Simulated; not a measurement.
# Monte Carlo simulation of the spins in BeCo

BeCo (space group Pm3̄m, No. 221); a = 2.606 Å. Classical Heisenberg spins (512 of them), simulated by Monte Carlo with exchange couplings computed with PBEsol.

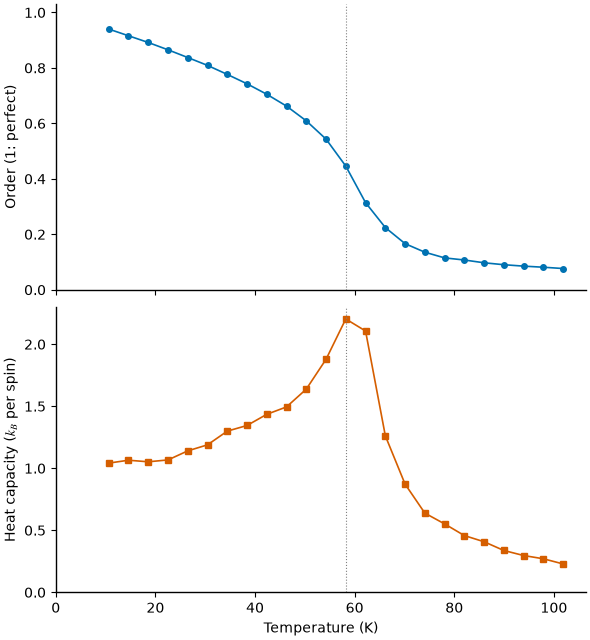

The heat capacity peaks near 58 K, where the ferromagnetic order breaks down; the grid of temperatures makes this uncertain by some 4 K. Mean-field theory with the same couplings puts the transition at 85 K, about 50 % higher, because it leaves out the fluctuations of neighbouring spins. Couplings and temperature belong to the order that was computed; the real material may order differently. Above the peak a little order remains because the simulated piece of crystal is finite, and the scatter of the points is statistical. Towards low temperature the heat capacity tends to one k_B per spin, not to zero: the spins are classical vectors.

Measured cost: 62 s on 4 threads of Arm Neoverse V2, shared host (SCF, exchange couplings and bands, from a saved state, PBEsol, spin-polarised, BeCo, 2 atoms, k-mesh 16×16×16, cutoff 420 eV). The earlier runs whose files it reads are not counted.
